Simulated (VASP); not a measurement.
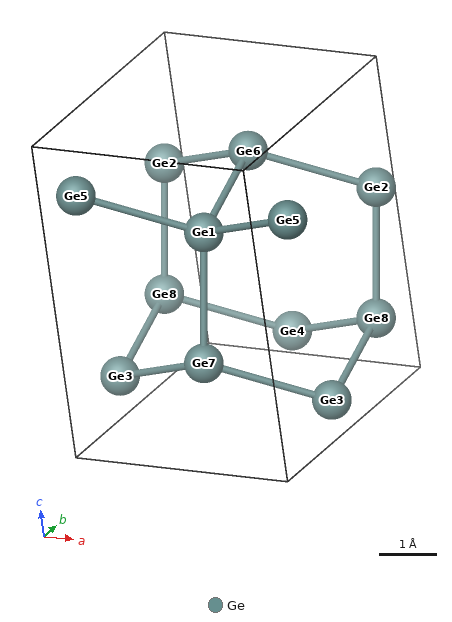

**Figure 1.** The structure as given in the input (ball-and-stick view of the reduced cell, seen slightly off an axis; atoms are numbered from 1 in the order of the input). An atom can appear more than once, as a periodic image.

**Single-point calculation, with input and output: Ge (part 1 of 2)**

- system: Ge (8 atoms in the cell)
- method: Kohn-Sham DFT of a periodic cell, LDA, VASP PAW LDA potentials, recommended, no spin polarisation (VASP 6.6.1)

The structure derives from an entry of the Crystallography Open Database. It belongs to a series of runs on one base structure; here: grid = ENCUT=400 dk=0.45 cell=2x2x1 ISMEAR=0 SIGMA=0.05 LREAL=Auto EDIFF=1e-06.

**OSZICAR**
```
N       E                     dE             d eps       ncg     rms          rms(c)
DAV:   1     0.127982976284E+04    0.12798E+04   -0.46313E+04  4088   0.421E+03
DAV:   2     0.208471142895E+03   -0.10714E+04   -0.10445E+04  3456   0.104E+03
DAV:   3    -0.218683696668E+02   -0.23034E+03   -0.22220E+03  3712   0.254E+02
DAV:   4    -0.415707210402E+02   -0.19702E+02   -0.19417E+02  3960   0.820E+01
DAV:   5    -0.421598529108E+02   -0.58913E+00   -0.58766E+00  3832   0.161E+01    0.666E+00
RMM:   6    -0.417037595567E+02    0.45609E+00   -0.30538E-01  4096   0.317E+00    0.387E+00
RMM:   7    -0.414685420506E+02    0.23522E+00   -0.44982E-01  4217   0.317E+00    0.280E-01
RMM:   8    -0.414759037548E+02   -0.73617E-02   -0.64729E-02  4380   0.145E+00    0.179E-01
RMM:   9    -0.414778542395E+02   -0.19505E-02   -0.19216E-02  5392   0.656E-01    0.189E-01
RMM:  10    -0.414781191258E+02   -0.26489E-03   -0.18373E-03  4403   0.194E-01    0.111E-01
RMM:  11    -0.414780650351E+02    0.54091E-04   -0.77863E-04  4371   0.163E-01    0.121E-02
RMM:  12    -0.414780770833E+02   -0.12048E-04   -0.15656E-04  5039   0.557E-02    0.142E-02
RMM:  13    -0.414780752504E+02    0.18329E-05   -0.33653E-05  3636   0.234E-02    0.379E-03
RMM:  14    -0.414780757978E+02   -0.54737E-06   -0.56234E-06  2947   0.103E-02
   1 F= -.41478076E+02 E0= -.41477676E+02  d E =-.799279E-03
```

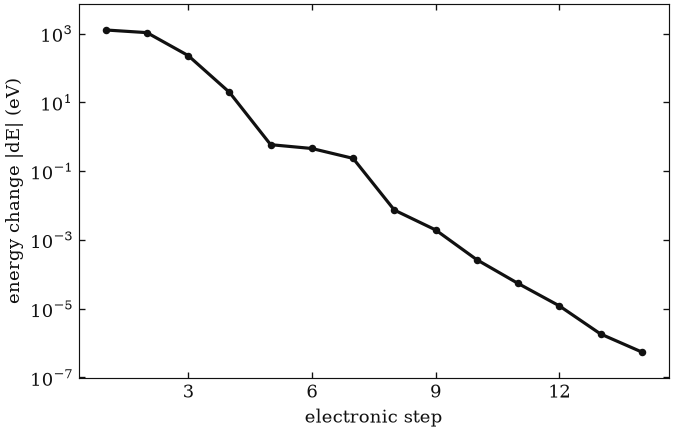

**Figure 2.** Convergence of the self-consistent field: energy change |dE| against the electronic step. It takes 14 electronic steps.

**Parts of OUTCAR**
```
SYSTEM = Ge
   PREC = Accurate
   ENCUT = 400
   EDIFF = 1E-6
   ISMEAR = 0
   LREAL = Auto
   LASPH = .True.
   NELM = 120
   ISIF = 2

 Found     27 irreducible k-points:

 Following reciprocal coordinates:
            Coordinates               Weight
  0.000000  0.000000  0.000000      1.000000
  0.200000  0.000000  0.000000      4.000000
  0.400000  0.000000  0.000000      4.000000
  0.200000  0.200000  0.000000      2.000000
  0.400000  0.200000  0.000000      4.000000
 -0.400000  0.200000  0.000000      4.000000
   k-points           NKPTS =     27   k-points in BZ     NKDIM =     27   number of bands    NBANDS=     64
   number of dos      NEDOS =    301   number of ions     NIONS =      8
   total plane-waves  NPLWV =  81648
   dimension x,y,z NGX =    54 NGY =   54 NGZ =   28
   dimension x,y,z NGXF=   108 NGYF=  108 NGZF=   56
   ions per type =               8
   NGX,Y,Z   is equivalent  to a cutoff of  11.22, 11.22, 11.64 a.u.
   NGXF,Y,Z  is equivalent  to a cutoff of  22.44, 22.44, 23.27 a.u.
 SYSTEM =  Ge
   PREC   = accura    normal or accurate (medium, high low for compatibility)
   ISTART =      0    job   : 0-new  1-cont  2-samecut
   ICHARG =      2    charge: 1-file 2-atom 10-const
   ISPIN  =      1    spin polarized calculation?
   LNONCOLLINEAR =      F non collinear calculations
   LSORBIT =      F    spin-orbit coupling
   LASPH  =      T    aspherical Exc in radial PAW
   ENCUT  =  400.0 eV  29.40 Ry    5.42 a.u.  13.05 13.05  6.52*2*pi/ulx,y,z
   NELM   =    120;   NELMIN=  2; NELMDL= -5     # of ELM steps
   EDIFF  = 0.1E-05   stopping-criterion for ELM
   LREAL  =      T    real-space projection
   EDIFFG = 0.1E-04   stopping-criterion for IOM
   NSW    =      0    number of steps for IOM
   IBRION =     -1    ionic relax: 0-MD 1-quasi-New 2-CG
   NFREE  =      0    steps in history (QN), initial steepest desc. (CG)
   ISIF   =      2    stress and relaxation
   ISYM   =      2    0-nonsym 1-usesym 2-fastsym
   POTIM  = 0.5000    time-step for ionic-motion
   TEBEG  =    0.0;   TEEND  =   0.0 temperature during run
   PSTRESS=    0.0 pullay stress
   NELECT =     112.0000    total number of electrons
   NUPDOWN=      -1.0000    fix difference up-down
   EMIN   =  10.00;   EMAX   =-10.00  energy-range for DOS
   EFERMI =   0.00;   METHOD = LEGACY
   ISMEAR =     0;   SIGMA  =   0.05  broadening in eV -4-tet -1-fermi 0-gaus
   EFERMI_NEDOS =   21; number of points for ismear=-14 and -15
   IALGO  =     68    algorithm
   IMIX   =      4    mixing-type and parameters
     AMIX     =   0.40;   BMIX     =  1.00
     AMIX_MAG =   1.60;   BMIX_MAG =  1.00
  volume/ion in A,a.u.               =      22.64       152.78
  Fermi-wavevector in a.u.,A,eV,Ry     =   1.394756  2.635708 26.468033  1.945346
  Thomas-Fermi vector in A             =   2.518275
   LORBIT       =      0    0 simple, 1 ext, 2 COOP (PROOUT), +10 PAW based schemes
   GGA     = CA    functional components
   LHFCALC =     F    Hartree Fock is set to
   AEXX    =    0.0000 exact exchange contribution
   IVDW    =     0    specifies the selected vdW correction
   LEPSILON=     F    determine dielectric tensor
   LRPA    =     F    only Hartree local field effects (RPA)
 non-spin polarized calculation
 RMM-DIIS sequential band-by-band and
 Gauss-broadening in eV      SIGMA  =   0.05
  energy-cutoff  :      400.00
  volume of cell :      181.11
 maximum number of plane-waves:      3339
 NGX is ok and might be reduce to    54
   NGX = 27   NGY = 27   NGZ = 13

 number of electron     111.9999955 magnetization

 Free energy of the ion-electron system (eV)
  ---------------------------------------------------
  ext. energy  EPLUGINS =         0.00000000
  ---------------------------------------------------
  free energy    TOTEN  =       -41.47807580 eV

  energy without entropy =      -41.47727652  energy(sigma->0) =      -41.47767616

 E-fermi :   4.7372     XC(G=0): -10.2867     alpha+bet :-10.3261

 val. band max:        4.7288374294   @ k =   0.0000   0.0000   0.0000
 cond. band min:       4.7892666643   @ k =   0.0000   0.0000   0.0000
 fundamental gap:      0.0604292349
 Fermi energy:         4.7372090225

 k-point     1 :       0.0000    0.0000    0.0000
  band No.  band energies     occupation
      1     -20.2416      2.00000
      2     -20.2377      2.00000
      3     -20.2304      2.00000
      4     -20.2304      2.00000
      5     -20.2286      2.00000
      6     -20.2286      2.00000
      7     -20.2081      2.00000
      8     -20.2042      2.00000
      9     -20.2040      2.00000
     10     -20.1891      2.00000
     11     -20.1891      2.00000
     12     -20.1709      2.00000
     13     -20.1676      2.00000
     14     -20.1553      2.00000
     15     -20.1514      2.00000
     16     -20.1277      2.00000
     17     -20.1277      2.00000
     18     -20.1254      2.00000
     19     -20.1254      2.00000
     20     -20.0524      2.00000
     21     -20.0524      2.00000
     22     -19.9994      2.00000
     23     -19.9953      2.00000
     24     -19.9942      2.00000
     25     -19.9942      2.00000
     26     -19.9914      2.00000
     27     -19.9914      2.00000
     28     -19.9803      2.00000
     29     -19.9803      2.00000
     30     -19.9616      2.00000
     31     -19.9577      2.00000
     32     -19.9574      2.00000
     33     -19.9469      2.00000
     34     -19.9437      2.00000
     35     -19.9186      2.00000
     36     -19.9186      2.00000
     37     -19.9166      2.00000
     38     -19.9166      2.00000
     39     -19.9065      2.00000
     40     -19.9026      2.00000
     41      -8.0776      2.00000
     42      -5.9907      2.00000
     43      -5.9907      2.00000
     44      -4.1988      2.00000
     45      -4.1975      2.00000
     46      -2.9095      2.00000
     47      -2.9095      2.00000
     48       1.6498      2.00000
     49       1.6529      2.00000
     50       3.3206      2.00000
     51       3.3206      2.00000
     52       3.3242      2.00000
     53       3.3242      2.00000
     54       4.5832      1.99999
     55       4.7252      1.26542
     56       4.7253      1.26478
     57       4.7288      1.18718
     58       4.7893      0.14091
     59       4.7893      0.14091
     60       5.3886      0.00000
     61       5.3904      0.00000
     62       7.2505      0.00000
     63       7.2506      0.00000
     64       7.2545      0.00000

 k-point     2 :       0.2000    0.0000    0.0000
  band No.  band energies     occupation
      1     -20.2463      2.00000
      2     -20.2397      2.00000
      3     -20.2373      2.00000
      4     -20.2299      2.00000
      5     -20.2295      2.00000
      6     -20.2277      2.00000
      7     -20.2119      2.00000
      8     -20.2100      2.00000
      9     -20.2046      2.00000
     10     -20.1907      2.00000
     11     -20.1784      2.00000
     12     -20.1639      2.00000
     13     -20.1624      2.00000
     14     -20.1595      2.00000
     15     -20.1295      2.00000
     16     -20.1273      2.00000
     17     -20.1271      2.00000
     18     -20.1209      2.00000
     19     -20.1203      2.00000
     20     -20.0706      2.00000
     21     -20.0355      2.00000
     22     -20.0238      2.00000
     23     -20.0080      2.00000
     24     -19.9952      2.00000
     25     -19.9929      2.00000
     26     -19.9903      2.00000
     27     -19.9845      2.00000
     28     -19.9835      2.00000
     29     -19.9781      2.00000
     30     -19.9681      2.00000
     31     -19.9661      2.00000
     32     -19.9616      2.00000
     33     -19.9386      2.00000
     34     -19.9362      2.00000
     35     -19.9197      2.00000
     36     -19.9177      2.00000
     37     -19.9149      2.00000
     38     -19.9102      2.00000
     39     -19.9037      2.00000
     40     -19.9027      2.00000
     41      -7.9557      2.00000
     42      -6.3659      2.00000
     43      -5.9295      2.00000
     44      -4.8683      2.00000
     45      -3.4501      2.00000
     46      -2.8212      2.00000
     47      -2.2857      2.00000
     48       1.2853      2.00000
     49       1.7673      2.00000
     50       2.3563      2.00000
     51       2.7997      2.00000
     52       3.0867      2.00000
     53       3.4070      2.00000
     54       3.4106      2.00000
     55       4.4942      2.00000
     56       4.4978      2.00000
     57       4.8729      0.00012
     58       5.4691      0.00000
     59       5.6427      0.00000
     60       5.7746      0.00000
     61       6.2190      0.00000
     62       7.5586      0.00000
     63       7.5625      0.00000
     64       7.8148      0.00000

 k-point     3 :       0.4000    0.0000    0.0000
  band No.  band energies     occupation
      1     -20.2524      2.00000
      2     -20.2505      2.00000
      3     -20.2358      2.00000
      4     -20.2330      2.00000
      5     -20.2266      2.00000
      6     -20.2248      2.00000
      7     -20.2205      2.00000
      8     -20.2188      2.00000
      9     -20.2006      2.00000
     10     -20.1952      2.00000
     11     -20.1685      2.00000
     12     -20.1661      2.00000
     13     -20.1479      2.00000
     14     -20.1452      2.00000
     15     -20.1360      2.00000
     16     -20.1335      2.00000
     17     -20.1069      2.00000
     18     -20.0971      2.00000
     19     -20.0898      2.00000
     20     -20.0891      2.00000
     21     -20.0585      2.00000
     22     -20.0447      2.00000
     23     -20.0195      2.00000
     24     -20.0055      2.00000
     25     -19.9887      2.00000
     26     -19.9863      2.00000
     27     -19.9827      2.00000
     28     -19.9816      2.00000
     29     -19.9799      2.00000
     30     -19.9778      2.00000
     31     -19.9731      2.00000
     32     -19.9669      2.00000
     33     -19.9292      2.00000
     34     -19.9270      2.00000
     35     -19.9229      2.00000
     36     -19.9208      2.00000
     37     -19.9108      2.00000
     38     -19.9066      2.00000
     39     -19.8998      2.00000
     40     -19.8977      2.00000
     41      -7.5968      2.00000
     42      -7.0310      2.00000
     43      -5.7352      2.00000
     44      -5.3856      2.00000
     45      -2.8416      2.00000
     46      -2.6789      2.00000
     47      -0.8843      2.00000
     48       0.8728      2.00000
     49       0.9047      2.00000
     50       1.2781      2.00000
     51       2.0957      2.00000
     52       2.5826      2.00000
     53       3.6600      2.00000
     54       3.6636      2.00000
     55       4.0525      2.00000
     56       4.0561      2.00000
     57       5.1153      0.00000
     58       5.4659      0.00000
     59       5.8290      0.00000
     60       6.2415      0.00000
     61       7.9513      0.00000
     62       8.1234      0.00000
     63       8.1398      0.00000
     64       8.4587      0.00000
```

The command was `mpirun -np 1 vasp_std > vasp.out`.
